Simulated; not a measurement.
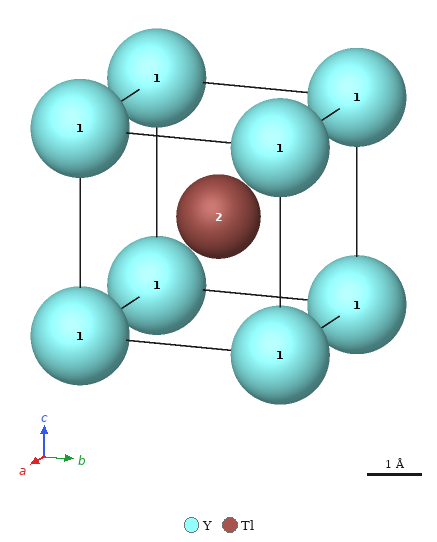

*The starting structure (spheres-only view of the cell of the calculation, seen slightly off an axis; atoms are numbered from 1 in the order of the input). An atom can appear more than once, as a periodic image.*

## Run report: YTl, geometry relaxation

The run: geometry relaxation of YTl (Pm-3m, 2 atoms in the cell). Method and program: DFT PBEsol, scalar-relativistic, plane waves, PAW, no spin polarisation.

The structure was made by swapping elements on the sites of another compound; it need not be a known phase. It belongs to a series of runs on one base structure; here: Sr -> Y on all its sites, cell and atoms relaxed. Figures and captions count atoms from 1; the log counts them from 0 in places.

Log:
```
Engine: dft, aarch64-unknown-linux-gnu
Pseudopotentials: kind: paw
Pseudopotential: Y, paw, valence charge 11, recommended cutoff 420 eV (normal), Y.paw
Pseudopotential: Tl, paw, valence charge 13, recommended cutoff 420 eV (normal), Tl.paw
Functional definition: PBEsol
  exchange = pbesol_x
  correlation = pbesol_c
Crystal: 2 atoms, lattice volume = 63.051 Å³
Basis set: ecut = 420 eV, 1237 PW (Γ), exchange–correlation on 54×54×54 points (8 copies of the dense FFT grid, shifted against one another)
Bands: 16, of which v1, the nominal top of the filled ones, is band 12 counted from 1 (11 counted from 0)
Symmetry: 48 space group operations
Space group: Pm-3m (ITA 221), of the structure as read, at distance tolerance 4.0e-5 Å
k-points: 56 of 1000
Non-local potential: Y, projectors of the file, l = 0: 3, l = 1: 2, l = 2: 2, l = 3: 1
Non-local potential: Tl, projectors of the file, l = 0: 2, l = 1: 2, l = 2: 2, l = 3: 1
PAW form: soft (Blöchl's): semilocal exchange-correlation on the pseudo side does not see the compensation charge
PAW frozen core: Y, regenerated for the run's functional, and the local potential with it (the file was generated under x = pbe(κ = 0.804, μ = 0.2195149727645171), c = pbe(β = 0.06672455060314922))
PAW frozen core: Tl, regenerated for the run's functional, and the local potential with it (the file was generated under x = pbe(κ = 0.804, μ = 0.2195149727645171), c = pbe(β = 0.06672455060314922))
PAW one-centre angular grid: Y, 590 points (default); XC on 64 Gauss nodes
PAW one-centre angular grid: Tl, 590 points (default); XC on 64 Gauss nodes
Initial density: superposition of atomic densities (neutral atoms: chi_scale 0, normalization atom), corrected by the library's trained network
Initial wavefunctions: pseudopotential atomic-orbital guess
Functional: x = pbesol(κ = 0.804, μ = 0.12345679012345678), c = pbesol(β = 0.046)
SCF iter   1: F=—  HF=-15091.367139 eV  |F-HF|=—  |Δ(HF+E_count)|=         —  Δρ=2.16e-3  dr2=1.50e-3  ethr=1.77e-3  ⟨swp⟩=5.3  Hψ=3927  notcnv=0
preconditioner: auto → Kerker (q_TF=auto, 2.323 Å⁻¹)  [metal: Δε(μ)=0.017 eV  Ē_g=9.837 eV  σ=0.100 eV  W_gap=0.09  n_scr=18 (ndim 8)  ℏωp=18.7 eV  f_vac=0.000  D(μ)=1.76/eV (n_scr^D=18)]
SCF iter   2: F=—  HF=-15091.366744 eV  |F-HF|=—  |Δ(HF+E_count)|=   3.95e-4  Δρ=1.02e-3  dr2=4.34e-4  ethr=6.24e-6  ⟨swp⟩=2.1  Hψ=1936  notcnv=0
SCF iter   3: F=—  HF=-15091.366724 eV  |F-HF|=—  |Δ(HF+E_count)|=   2.04e-5  Δρ=2.37e-4  dr2=3.12e-5  ethr=1.81e-6  ⟨swp⟩=2.8  Hψ=1574  notcnv=0
SCF iter   4: F=—  HF=-15091.366713 eV  |F-HF|=—  |Δ(HF+E_count)|=   1.02e-5  Δρ=6.96e-5  dr2=4.05e-6  ethr=1.30e-7  ⟨swp⟩=1.0  Hψ=900  notcnv=0
SCF iter   5: F=—  HF=-15091.366713 eV  |F-HF|=—  |Δ(HF+E_count)|=   5.01e-8  Δρ=1.62e-5  dr2=1.45e-7  ethr=1.69e-8  ⟨swp⟩=2.2  Hψ=1260  notcnv=0
SCF iter   6: F=-15091.366713 eV  HF=-15091.366713 eV  |F-HF|=9.35e-9  |Δ(HF+E_count)|=   1.10e-8  Δρ=4.92e-6  dr2=1.58e-8  ethr=4.17e-10  ⟨swp⟩=4.2  Hψ=2754  notcnv=0
SCF 1 converged in 6 iterations: F = -15091.366713 eV  dr2 = 1.58e-8
  greatest PAW one-centre occupation: 0.992 electrons in one spin orbital (limit 2), on the Y atom at site 0 (counted from 0), in its partial waves of l = 0
relax step   1: F+E_penalty+E_count = -15091.36671341 eV  Δ(F+E_penalty+E_count) = +0.000e0 eV  max|allowed force component| = 2.312e-29 eV/Å  Δτ_max = 0.0000 Å  P = -7.697 GPa  Ω = 63.051 Å³  (6 SCF iters, dr2 threshold 1.00e-7 eV, accepted)
Crystal: 2 atoms, lattice volume = 54.272 Å³
Basis set: ecut = 420 eV, 1045 PW (Γ), exchange–correlation on 54×54×54 points (8 copies of the dense FFT grid, shifted against one another)
Initial density: handed on by an earlier stage of this run
Initial wavefunctions: those handed on with the density
iter 1 solved again at ethr=4.15e-4 eV; its pass at ethr=3.10e-3 eV (dr2=9.96e-2 eV) is discarded
SCF iter   1: F=—  HF=-15091.694282 eV  |F-HF|=—  |Δ(HF+E_count)|=         —  Δρ=8.35e-3  dr2=9.95e-2  ethr=4.15e-4  ⟨swp⟩=1.0  Hψ=5723  notcnv=0
preconditioner: auto → Kerker (q_TF=auto, 2.381 Å⁻¹)  [metal: Δε(μ)=0.024 eV  Ē_g=14.223 eV  σ=0.100 eV  W_gap=0.14  n_scr=18 (ndim 8)  ℏωp=23.6 eV  f_vac=0.000  D(μ)=1.65/eV (n_scr^D=6)]
SCF iter   2: F=—  HF=-15091.670369 eV  |F-HF|=—  |Δ(HF+E_count)|=   2.39e-2  Δρ=4.18e-3  dr2=2.39e-2  ethr=4.15e-4  ⟨swp⟩=1.8  Hψ=1070  notcnv=0
SCF iter   3: F=—  HF=-15091.662927 eV  |F-HF|=—  |Δ(HF+E_count)|=   7.44e-3  Δρ=8.60e-4  dr2=4.77e-4  ethr=9.96e-5  ⟨swp⟩=2.4  Hψ=1250  notcnv=0
SCF iter   4: F=—  HF=-15091.662785 eV  |F-HF|=—  |Δ(HF+E_count)|=   1.43e-4  Δρ=1.57e-4  dr2=9.09e-6  ethr=1.99e-6  ⟨swp⟩=2.6  Hψ=1363  notcnv=0
SCF iter   5: F=—  HF=-15091.662791 eV  |F-HF|=—  |Δ(HF+E_count)|=   6.02e-6  Δρ=2.01e-5  dr2=1.80e-7  ethr=8.33e-10  ⟨swp⟩=4.1  Hψ=4499  notcnv=0
SCF iter   6: F=-15091.662791 eV  HF=-15091.662791 eV  |F-HF|=3.44e-10  |Δ(HF+E_count)|=   4.11e-8  Δρ=3.82e-6  dr2=7.33e-9  ethr=7.48e-10  ⟨swp⟩=2.1  Hψ=2973  notcnv=0
SCF 2 converged in 6 iterations: F = -15091.662791 eV  dr2 = 7.33e-9
relax step   2: F+E_penalty+E_count = -15091.66279077 eV  Δ(F+E_penalty+E_count) = -2.961e-1 eV  max|allowed force component| = 4.832e-30 eV/Å  Δτ_max = 0.0000 Å  P = -2.159 GPa  Ω = 54.272 Å³  energy of the carried Pulay correction = +1.343e-3 eV  (6 SCF iters, dr2 threshold 2.00e-7 eV, accepted)
Crystal: 2 atoms, lattice volume = 51.482 Å³
Basis set: ecut = 420 eV, 1021 PW (Γ), exchange–correlation on 54×54×54 points (8 copies of the dense FFT grid, shifted against one another)
iter 1 solved again at ethr=8.64e-5 eV; its pass at ethr=3.10e-3 eV (dr2=2.07e-2 eV) is discarded
SCF iter   1: F=—  HF=-15091.681565 eV  |F-HF|=—  |Δ(HF+E_count)|=         —  Δρ=3.82e-3  dr2=2.01e-2  ethr=8.64e-5  ⟨swp⟩=1.0  Hψ=5495  notcnv=0
preconditioner: auto → Kerker (q_TF=auto, 2.402 Å⁻¹)  [metal: Δε(μ)=0.044 eV  Ē_g=14.500 eV  σ=0.100 eV  W_gap=0.24  n_scr=18 (ndim 8)  ℏωp=24.3 eV  f_vac=0.000  D(μ)=1.58/eV (n_scr^D=6)]
SCF iter   2: F=—  HF=-15091.676831 eV  |F-HF|=—  |Δ(HF+E_count)|=   4.73e-3  Δρ=1.96e-3  dr2=5.12e-3  ethr=8.36e-5  ⟨swp⟩=1.6  Hψ=969  notcnv=0
SCF iter   3: F=—  HF=-15091.675214 eV  |F-HF|=—  |Δ(HF+E_count)|=   1.62e-3  Δρ=3.54e-4  dr2=8.55e-5  ethr=2.13e-5  ⟨swp⟩=2.3  Hψ=1141  notcnv=0
SCF iter   4: F=—  HF=-15091.675193 eV  |F-HF|=—  |Δ(HF+E_count)|=   2.07e-5  Δρ=7.41e-5  dr2=1.52e-6  ethr=3.56e-7  ⟨swp⟩=2.4  Hψ=1362  notcnv=0
SCF iter   5: F=-15091.675194 eV  HF=-15091.675194 eV  |F-HF|=6.99e-9  |Δ(HF+E_count)|=   3.83e-7  Δρ=8.94e-6  dr2=3.03e-8  ethr=8.33e-10  ⟨swp⟩=5.2  Hψ=4044  notcnv=0
SCF 3 converged in 5 iterations: F = -15091.675194 eV  dr2 = 3.03e-8
relax step   3: F+E_penalty+E_count = -15091.67519367 eV  Δ(F+E_penalty+E_count) = -1.240e-2 eV  max|allowed force component| = 2.104e-29 eV/Å  Δτ_max = 0.0000 Å  P = +0.931 GPa  Ω = 51.482 Å³  energy of the carried Pulay correction = +1.849e-3 eV  (5 SCF iters, dr2 threshold 2.00e-7 eV, accepted)
Crystal: 2 atoms, lattice volume = 52.259 Å³
iter 1 solved again at ethr=7.15e-6 eV; its pass at ethr=3.10e-3 eV (dr2=1.72e-3 eV) is discarded
SCF iter   1: F=—  HF=-15091.677817 eV  |F-HF|=—  |Δ(HF+E_count)|=         —  Δρ=1.14e-3  dr2=1.83e-3  ethr=7.15e-6  ⟨swp⟩=1.9  Hψ=5327  notcnv=0
preconditioner: auto → Kerker (q_TF=auto, 2.396 Å⁻¹)  [metal: Δε(μ)=0.032 eV  Ē_g=14.558 eV  σ=0.100 eV  W_gap=0.18  n_scr=18 (ndim 8)  ℏωp=24.1 eV  f_vac=0.000  D(μ)=1.66/eV (n_scr^D=18)]
SCF iter   2: F=—  HF=-15091.677389 eV  |F-HF|=—  |Δ(HF+E_count)|=   4.27e-4  Δρ=5.88e-4  dr2=4.77e-4  ethr=7.15e-6  ⟨swp⟩=1.7  Hψ=998  notcnv=0
SCF iter   3: F=—  HF=-15091.677237 eV  |F-HF|=—  |Δ(HF+E_count)|=   1.52e-4  Δρ=1.02e-4  dr2=7.99e-6  ethr=1.99e-6  ⟨swp⟩=2.2  Hψ=1107  notcnv=0
SCF iter   4: F=—  HF=-15091.677241 eV  |F-HF|=—  |Δ(HF+E_count)|=   4.53e-6  Δρ=2.29e-5  dr2=1.54e-7  ethr=8.33e-10  ⟨swp⟩=3.8  Hψ=4513  notcnv=0
SCF iter   5: F=-15091.677241 eV  HF=-15091.677241 eV  |F-HF|=5.86e-10  |Δ(HF+E_count)|=   3.19e-8  Δρ=2.92e-6  dr2=3.11e-9  ethr=6.44e-10  ⟨swp⟩=2.0  Hψ=3329  notcnv=0
SCF 4 converged in 5 iterations: F = -15091.677241 eV  dr2 = 3.11e-9
relax step   4: F+E_penalty+E_count = -15091.67724132 eV  Δ(F+E_penalty+E_count) = -2.048e-3 eV  max|allowed force component| = 2.531e-29 eV/Å  Δτ_max = 0.0000 Å  P = -0.015 GPa  Ω = 52.259 Å³  energy of the carried Pulay correction = +1.703e-3 eV  (5 SCF iters, dr2 threshold 2.00e-7 eV, accepted)
Basis set: ecut = 420 eV, 1021 PW (Γ), exchange–correlation on 50×50×50 points (8 copies of the dense FFT grid, shifted against one another)
Initial wavefunctions: pseudopotential atomic-orbital guess (no wavefunctions were taken with the density)
iter 1 solved again at ethr=8.50e-8 eV; its pass at ethr=3.10e-3 eV (dr2=2.04e-5 eV) is discarded
SCF iter   1: F=—  HF=-15091.675977 eV  |F-HF|=—  |Δ(HF+E_count)|=         —  Δρ=1.95e-4  dr2=3.21e-6  ethr=8.50e-8  ⟨swp⟩=3.0  Hψ=6703  notcnv=0
preconditioner: auto → Kerker (q_TF=auto, 2.396 Å⁻¹)  [metal: Δε(μ)=0.013 eV  Ē_g=14.528 eV  σ=0.100 eV  W_gap=0.07  n_scr=18 (ndim 8)  ℏωp=24.1 eV  f_vac=0.000  D(μ)=1.68/eV (n_scr^D=18)]
SCF iter   2: F=—  HF=-15091.675969 eV  |F-HF|=—  |Δ(HF+E_count)|=   8.36e-6  Δρ=1.02e-4  dr2=7.71e-7  ethr=1.34e-8  ⟨swp⟩=2.0  Hψ=1177  notcnv=0
SCF iter   3: F=—  HF=-15091.675969 eV  |F-HF|=—  |Δ(HF+E_count)|=   5.39e-7  Δρ=1.32e-5  dr2=1.89e-8  ethr=3.21e-9  ⟨swp⟩=2.0  Hψ=1244  notcnv=0
SCF iter   4: F=—  HF=-15091.675969 eV  |F-HF|=—  |Δ(HF+E_count)|=   1.26e-8  Δρ=7.67e-7  dr2=1.86e-10  ethr=7.88e-11  ⟨swp⟩=2.3  Hψ=1178  notcnv=0
SCF iter   5: F=-15091.675969 eV  HF=-15091.675969 eV  |F-HF|=5.46e-12  |Δ(HF+E_count)|=  3.27e-11  Δρ=1.49e-7  dr2=7.01e-12  ethr=1.00e-12  ⟨swp⟩=4.0  Hψ=2925  notcnv=0
SCF 5 converged in 5 iterations: F = -15091.675969 eV  dr2 = 7.01e-12
relax step   5: F+E_penalty+E_count = -15091.67596937 eV  Δ(F+E_penalty+E_count) = +1.272e-3 eV  max|allowed force component| = 8.868e-29 eV/Å  Δτ_max = 0.0000 Å  P = -0.034 GPa  Ω = 52.259 Å³  stress off target by 3.39e-2 GPa  SCF on the basis re-selected at this cell (its energy is not comparable with the rows above)  (5 SCF iters)
```

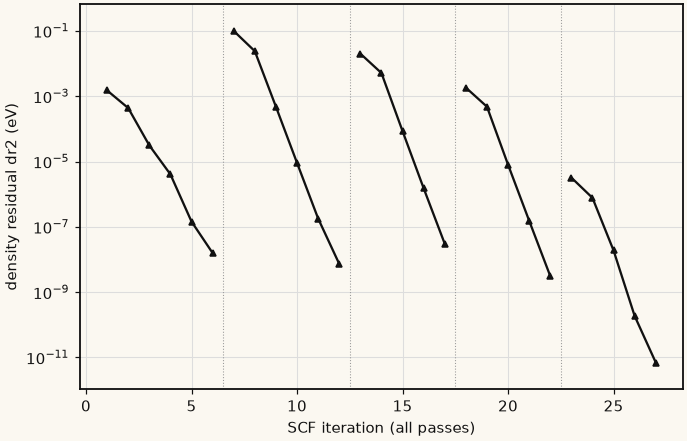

*Convergence of the self-consistent field: density residual dr2 against the SCF iteration. The dotted lines part the SCF passes of the relaxation: geometry steps, rejected trials and re-solves on a re-selected basis.*

The 5 passes take 5 to 6 iterations each, 27 in all.

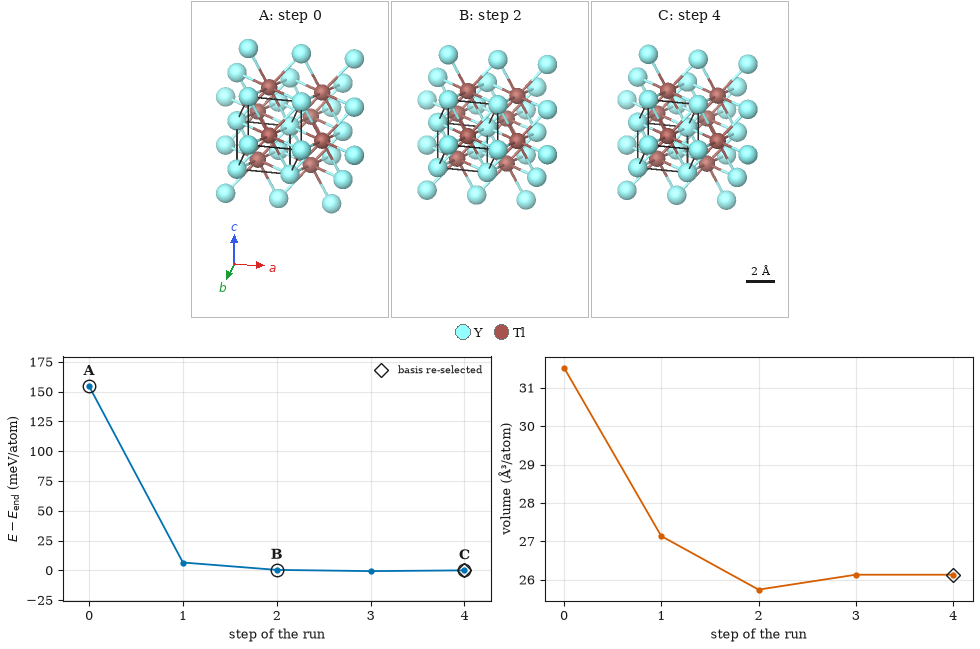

*Frames of the relaxation (ball-and-stick view of the cell of the calculation, repeated 2 × 2 × 2, seen at an oblique angle) above the curves, on which the letters mark them (the first geometry is step 0 here and step 1 in the log).*

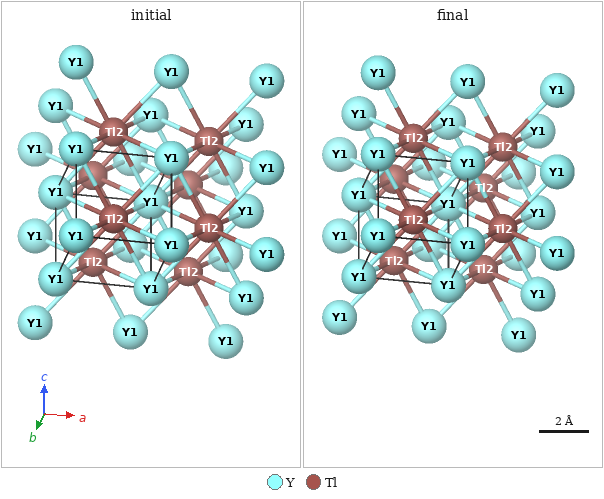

*Before (left) and after (right) the relaxation, at one scale (ball-and-stick view of the cell of the calculation, repeated 2 × 2 × 2, seen at an oblique angle).*

The atoms keep their places relative to the cell (all moves are under 0.005 Å). The volume changes by −17.1 %, with a = b = c 3.980 → 3.739 Å (−6.1 %). Among the contacts that change: Y1–Tl2 3.447 → 3.238 Å. The space group stays Pm-3m (No. 221). After 3 geometry steps the energy has fallen by 155 meV per atom. All forces vanish by symmetry, so only the cell relaxes. The pressure goes from −7.70 to −0.03 GPa. A last SCF at the same geometry on a re-selected plane-wave basis shifts the energy by +0.6 meV per atom. (Atoms are counted from 1 in the order of the input.)

```
basis re-selected at this cell: Δ(F+E_penalty+E_count) = +1.272e-3 eV, ΔP = -0.019 GPa vs the last step (what re-selecting the basis moved, of the pressure what is left beyond the Pulay correction that the steps carried, after the strain that the cell walked since its last selection, with what the two solves' SCF thresholds leave and, on support functions, any second-order correction that the steps lacked; it is no measure of the basis error at this ecutwfc). The dense FFT grid was sized anew with the basis: this SCF ran on 25×25×25 points, the steps before it on 27×27×27, so part of this shift can come from that change (see relax.cell in the input reference). This SCF's stress stands 3.39e-2 GPa from its target on what of the cell is left free (relax.cell.stress_tol is 1.00e-1 GPa) and its largest allowed force component is 8.87e-29 eV/Å (relax.f_tol is 1.00e-2 eV/Å): within both
SCF converged after 5 iterations
Free energy (F): -15091.675969 eV
Harris-Foulkes:  -15091.675969 eV  (|F-HF|=5.46e-12)
Internal energy: -15091.667550 eV  (E = F + TS)
E sigma→0 (E₀):  -15091.671760 eV
Entropy (-TS):   -0.008420 eV (-4.210 meV/atom)
Fermi energy:    12.068683 eV
--- Per-component energies (eV) ---
  E_band       = -68.397896
  E_kinetic    = 641.675969
  E_local      = -1359.152477  (includes V_loc(G=0)·N_el)
  E_nonlocal   = 369.609599
  E_hartree    = 476.065623
  E_xc         = -401.315689
  E_vxc        = -341.805186  (∫ρ·V_xc dr)
  E_paw        = -12792.517648  (= ΣΔE_a)
  E_vpaw       = -330.856998  (= ΣTr[D̂ρ^β])
  E_aug_tail   = 0.000036  (compensation charges beyond the density's cutoff)
  E_ewald      = -2026.220000
  E_core_change = 0.187038  (= ΣΔE_core)
  E_smearing   = -0.008420  (= −TS)
  E_closure    = 0.000000  (closes the sum)
  Σ components = -15091.675969   (vs F -15091.675969, Δ=0.00e0)
--- Forces (eV/Å), atoms counted from 1 ---
  atom   1  Y      0.00000000     0.00000000    -0.00000000
  atom   2  Tl    -0.00000000    -0.00000000    -0.00000000
  max |Σ_I F_I| component: 1.76e-28 eV/Å
--- Stress (GPa, compression-positive) ---
       -0.033926       0.000000      -0.000000
        0.000000      -0.033926       0.000000
       -0.000000       0.000000      -0.033926
  P = ⅓ Tr σ = -0.0339 GPa (-0.339 kbar)
--- Band table (eV; the first three rows and the last of 56) ---
  k-point 0: bands = ["-30.8227", "-10.7676", "-10.7676", "-10.7676", "0.3943", "0.3943", "0.6483", "0.6483", "0.6483", "3.0181", "11.9552", "11.9552", "15.2174", "15.2174", "15.2174", "15.6548"]
  k-point 1: bands = ["-30.8214", "-10.7910", "-10.7661", "-10.7661", "0.3986", "0.4223", "0.6429", "0.6429", "0.6504", "3.1466", "11.8000", "11.9664", "14.5024", "14.5024", "14.6483", "15.6433"]
  k-point 2: bands = ["-30.8179", "-10.8517", "-10.7623", "-10.7623", "0.4100", "0.4951", "0.6287", "0.6287", "0.6560", "3.5228", "11.0152", "11.9965", "13.7516", "13.7516", "14.4007", "15.6131"]
  k-point 55: bands = ["-30.7825", "-10.9428", "-10.9428", "-10.9428", "0.5055", "0.5055", "0.5055", "0.8874", "0.8874", "7.7977", "9.5416", "9.5416", "9.5416", "16.3986", "16.3986", "16.3986"]
--- Relaxed structure (4 steps of the walk, 4 accepted, 1 SCFs on fresh bases) ---
  F+E_penalty+E_count = -15091.67596937 eV   max|allowed force component| = 8.868e-29 eV/Å   (the final SCF, on the basis selected at the relaxed cell)
  cell:  # Å, volume = 52.2593 Å³
    - [3.738704176440693, 2.575931300617928e-33, -2.246918268451775e-33]
    - [2.575931300617928e-33, 3.738704176440693, 2.5679065925163143e-34]
    - [-2.246918268451775e-33, 2.5679065925163143e-34, 3.738704176440693]
  atoms:
    - { symbol: Y, position: [-1.229876102187659e-34, 4.7884520371997135e-36, 6.048570994374134e-36] }
    - { symbol: Tl, position: [0.49999999999999994, 0.49999999999999994, 0.49999999999999994] }
```

Trajectory as extended XYZ (Å, eV, eV/Å), 5 frames, from step=1 to step=5:
```
2
Lattice="3.9801 0.0000 0.0000 0.0000 3.9801 0.0000 0.0000 0.0000 3.9801" Properties=species:S:1:pos:R:3:forces:R:3 step=1 energy=-15091.36671 pressure_GPa=-7.70
Y     0.0000    0.0000    0.0000    0.0000   0.0000   0.0000
Tl    1.9901    1.9901    1.9901    0.0000   0.0000   0.0000
2
Lattice="3.7861 0.0000 0.0000 0.0000 3.7861 0.0000 0.0000 0.0000 3.7861" Properties=species:S:1:pos:R:3:forces:R:3 step=2 energy=-15091.66279 pressure_GPa=-2.16
Y     0.0000    0.0000    0.0000    0.0000   0.0000   0.0000
Tl    1.8931    1.8931    1.8931    0.0000   0.0000   0.0000
2
Lattice="3.7201 0.0000 0.0000 0.0000 3.7201 0.0000 0.0000 0.0000 3.7201" Properties=species:S:1:pos:R:3:forces:R:3 step=3 energy=-15091.67519 pressure_GPa=0.93
Y     0.0000    0.0000    0.0000    0.0000   0.0000   0.0000
Tl    1.8600    1.8600    1.8600    0.0000   0.0000   0.0000
2
Lattice="3.7387 0.0000 0.0000 0.0000 3.7387 0.0000 0.0000 0.0000 3.7387" Properties=species:S:1:pos:R:3:forces:R:3 step=4 energy=-15091.67724 pressure_GPa=-0.01
Y     0.0000    0.0000    0.0000    0.0000   0.0000   0.0000
Tl    1.8694    1.8694    1.8694    0.0000   0.0000   0.0000
2
Lattice="3.7387 0.0000 0.0000 0.0000 3.7387 0.0000 0.0000 0.0000 3.7387" Properties=species:S:1:pos:R:3:forces:R:3 step=5 energy=-15091.67597 pressure_GPa=-0.03
Y     0.0000    0.0000    0.0000    0.0000   0.0000   0.0000
Tl    1.8694    1.8694    1.8694    0.0000   0.0000   0.0000
```

The run was set up as follows.

Input:
```yaml
crystal:
  lattice:
    - [3.9801342048, 0.0, 0.0]
    - [0.0, 3.9801342048, 0.0]
    - [0.0, 0.0, 3.9801342048]
  atoms:
    - { symbol: "Y", position: [0.0, 0.0, 0.0] }
    - { symbol: Tl, position: [0.5, 0.5, 0.5] }
basis:
  ecutwfc: 420
kpoints:
  mp_grid: { grid: [10, 10, 10] }
hamiltonian:
  xc: pbesol
scf:
  occupations: { method: gaussian, width: 0.1 }
output:
  forces: true
  stress: true
  eigenvalues: true
relax:
  adjacent_minimum: "off"
  f_tol: 0.01
  max_steps: 60
  cell: { stress_tol: 0.1 }
```

Launch command:
```bash
dft run input.yaml --threads 1 --pin off --max-ram 2560MiB --backend cpu --events-out ev --progress --plain --runs-dir out
```

Summary:

- outcome: converged
- space group (tolerance 0.01 Å): Pm-3m (221)
- electrons treated: 24
- free energy: −15091.6760 eV
- Fermi energy: 12.069 eV
- gap on the k-point mesh: none (metallic)
- pressure: −0.03 GPa
- final volume: 52.26 Å³
- largest force (length of the vector) at the end: under 0.001 eV/Å
- final cell: a = 3.739 Å, b = 3.739 Å, c = 3.739 Å, α = 90.00°, β = 90.00°, γ = 90.00°
- hardware: 1 thread of Arm Neoverse V2, 24 GiB of memory available, shared host
- wall time: 13 s
- peak memory: 0.36 GiB

Notes:

Spin–orbit coupling is left out, which matters for Tl.
